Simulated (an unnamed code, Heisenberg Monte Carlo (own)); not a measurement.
**BeCo: checking a spin model with pencil and paper**

Given the computed couplings of BeCo, work out by hand what they imply, and check the program's own numbers.

Method: PBEsol; plane-wave spin-polarised DFT, collinear, default PAW files, exchange couplings from one run's states, in the unnamed code.

In doubt: couplings from runs with rigid moments are approximate, which bears on exchange couplings and what follows from them.

### 1. The starting structure

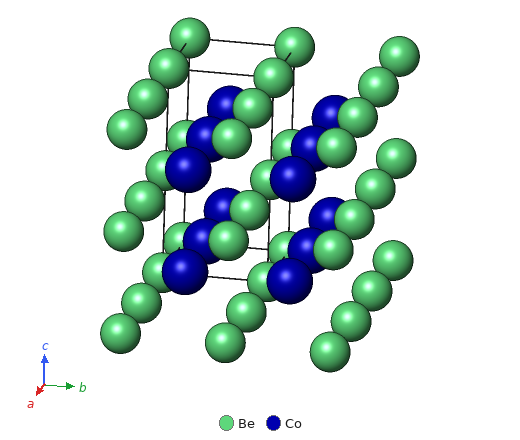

The cell as given, slightly off an axis (beryllium green, cobalt blue). 3×2×1 cells are drawn. Some periodic images of atoms are drawn too.

Structure file:

```cif
data_structure
_symmetry_space_group_name_H-M 'Pm-3m'
_symmetry_Int_Tables_number 221
_cell_length_a 2.6060
_cell_length_b 2.6060
_cell_length_c 2.6060
_cell_angle_alpha 90.000
_cell_angle_beta 90.000
_cell_angle_gamma 90.000
_cell_volume 17.70
loop_
_atom_site_label
_atom_site_type_symbol
_atom_site_symmetry_multiplicity
_atom_site_Wyckoff_symbol
_atom_site_fract_x
_atom_site_fract_y
_atom_site_fract_z
_atom_site_occupancy
Be1 Be 1 a 0.00000 0.00000 0.00000 1
Co1 Co 1 b 0.50000 0.50000 0.50000 1
```

### 2. The couplings

The input, input.yaml:

```yaml
crystal:
  lattice:
    - [2.606, 0.0, 0.0]
    - [0.0, 2.606, 0.0]
    - [0.0, 0.0, 5.212]
  atoms:
    - { symbol: Be, position: [0.0, 0.0, 0.0] }
    - { symbol: Be, position: [0.0, 0.0, 0.5] }
    - { symbol: Co, position: [0.5, 0.5, 0.25], spin: 0.4 }
    - { symbol: Co, position: [0.5, 0.5, 0.75], spin: 0.4 }
magnetization:
  spin_polarized: true
kpoints:
  mp_grid: { grid: [18, 18, 9] }
  band_path:
    path:
      - [0.0, 0.0, 0.0]
      - [0.0, 0.5, 0.0]
      - [0.5, 0.5, 0.0]
      - [0.0, 0.0, 0.0]
      - [0.5, 0.5, 1.0]
      - [0.0, 0.5, 0.0]
      - [0.5, 0.5, 1.0]
    npoints: 11
hamiltonian:
  xc: pbesol
scf:
  occupations: { method: fermi_dirac, width: 0.1 }
  lower_state_search: "off"
output:
  write_bands: true
  eigenstates:
    nscf_kmesh: { grid: [22, 22, 11] }
    top_band: c38
    exchange_couplings: { magnetic: [{ species: Co }] }
checkpoint:
  read: ground.run
```

On the command line:

```console
$ dft run input.yaml --threads 2 --pin off --max-ram 5120MiB --backend cpu --events-out ev --progress --plain --runs-dir out
```

Numbers of over 12 decimals in the logs are rounded to 6 here.

What it wrote:

```text
[...]
k-point 0 ↑: bands = [... 15 lower, 12.8941, 14.0762, 14.0762, 14.0762, 14.1735, 15.5322, 21.9242, 21.9242, ... 1 higher]
  k-point 1 ↑: bands = [... 15 lower, 12.9238, 14.0320, 14.0320, 14.0790, 14.1706, 15.6354, 21.5553, 22.0285, ... 1 higher]
  k-point 2 ↑: bands = [... 15 lower, 13.0106, 13.9092, 13.9092, 14.0874, 14.1620, 15.9626, 20.6510, 22.3319, ... 1 higher]
  k-point 274 ↓: bands = [... 15 lower, 13.6999, 15.1213, 15.1295, 16.2101, 16.2101, 17.0685, 17.0685, 20.7676, ... 1 higher]
[key lines of the parts left out:]
SCF converged after 2 iterations
Magnetization: 0.6955 μB (19.3478 up, 18.6522 down)
Free energy (F): -10367.988965 eV
Fermi energy:    14.315379 eV
```

The job ended after 2.6 min (2 threads of Arm Neoverse V2, shared host; peak memory 1.2 GiB).

No rotation is typed; constrained moments failed or did not fit here, and the run fell back to rigid ones.

This run about the ferromagnetic state, at rigid moments, gave the couplings below. The convention is E = −Σ J_ij e_i·e_j over ordered pairs of unit vectors, so every pair counts twice and J > 0 favours parallel moments. The Co atoms that carry the moments see the same couplings, so one of them stands for all; s is +1 for neighbours whose moment is parallel in this state and −1 for opposed ones.

```csv
distance (Å),neighbours z,s,J (meV)
2.61,6,+1,1.2
3.69,12,+1,0.134
4.51,8,+1,0.0909
5.21,6,+1,0.015
5.83,24,+1,0.0063
6.38,24,+1,-0.00978
7.37,12,+1,-0.0104
7.82,6,+1,-0.0533
7.82,24,+1,0.00083
```

Shells beyond 7.82 Å are left out: from this cut on the running sum stays, over the next shells, within 2.5 % of the sum out to 9.0 Å, so closeness to the program's value is partly built in; the exercise shows the formula.

### 3. The molecular field

Replace the neighbours of one spin by their thermal mean, ⟨e_j⟩ = s_j m ẑ. Since each pair enters the energy twice, the spin feels E = −h e_z with h = 2 J₀ m and J₀ = Σ z s J. A classical unit vector in this field has m = L(h/k_BT), and the Langevin function starts as L(x) ≈ x/3. A solution with m ≠ 0 first appears where 2 J₀/(3 k_BT) = 1.

| distance (Å) | z × s × J | term (meV) | running J₀ (meV) | 2 J₀/3k_B (K) |
| --- | --- | --- | --- | --- |
| 2.61 | 6 × (+1) × (1.2) | 7.20 | 7.20 | 55.7 |
| 3.69 | 12 × (+1) × (0.134) | 1.61 | 8.81 | 68.1 |
| 4.51 | 8 × (+1) × (0.0909) | 0.727 | 9.54 | 73.8 |
| 5.21 | 6 × (+1) × (0.015) | 0.09 | 9.63 | 74.5 |
| 5.83 | 24 × (+1) × (0.0063) | 0.151 | 9.78 | 75.6 |
| 6.38 | 24 × (+1) × (-0.00978) | -0.235 | 9.54 | 73.8 |
| 7.37 | 12 × (+1) × (-0.0104) | -0.125 | 9.42 | 72.9 |
| 7.82 | 6 × (+1) × (-0.0533) | -0.320 | 9.10 | 70.4 |
| 7.82 | 24 × (+1) × (0.00083) | 0.0199 | 9.12 | 70.5 |

With k_B = 0.08617 meV/K: T = 2 × 9.117 / (3 × 0.08617) = 70.5 K. The program, summing all shells, gives 72.2 K.

### 4. Summary of results

```json
{"J₀ from the table": "9.12 meV", "mean-field temperature by hand": "70.5 K", "mean-field temperature of the program": "72.2 K"}
```

**Reading.** The table gives J₀ = 9.12 meV and a mean-field temperature of 70.5 K, 2.3 % from the program's value. Summed by distance, the neighbours at 2.61 Å support the order most, with 7.20 meV. The negative terms, 3 of 9, work against the order and lower J₀ by 0.679 meV together. Fluctuations lower the estimate: 53.5 K by Tyablikov, 52.2 K by Monte Carlo (own code), smoothed heat-capacity peak and 57.5 K by its susceptibility peak, against 72.2 K in mean field.

To bear in mind: In sibling runs with other settings (doping; 4 of 4 at rigid moments) the mean-field temperature, where this order stays the lowest by its couplings, runs from 15.2 to 458 K. This exercise is set only for crystals whose listed pairs give the program's mean-field value within 4 %, so that agreement is no test of the method. Temperatures are for classical spins of fixed length. Couplings at rigid moments can miss size and sign. Moments collapsed or turned in other starts, so a Heisenberg model is a rough guide here. The cell is a database entry; whether it is the phase that this substance takes at low temperature was not checked, so the results belong to this structure alone. The program's own search for lower states was off in the run that this rests on.

[Logs and program files are shortened in this print: banners, set-up blocks, solver, clock and traceback lines can be left out without a mark of their own.]

[Logs are printed without paths, hosts, clocks, repeated set-up lines and the standing remarks that a program may print on its own settings, such as how far it seeks lower states.]

[Hosts, paths, dates, database ids (printed as entryN), source tags and the programs' standing remarks are cut or masked in the printed files.]

[Where a cell is said to come from a database of computed structures, the database is the Materials Project.]
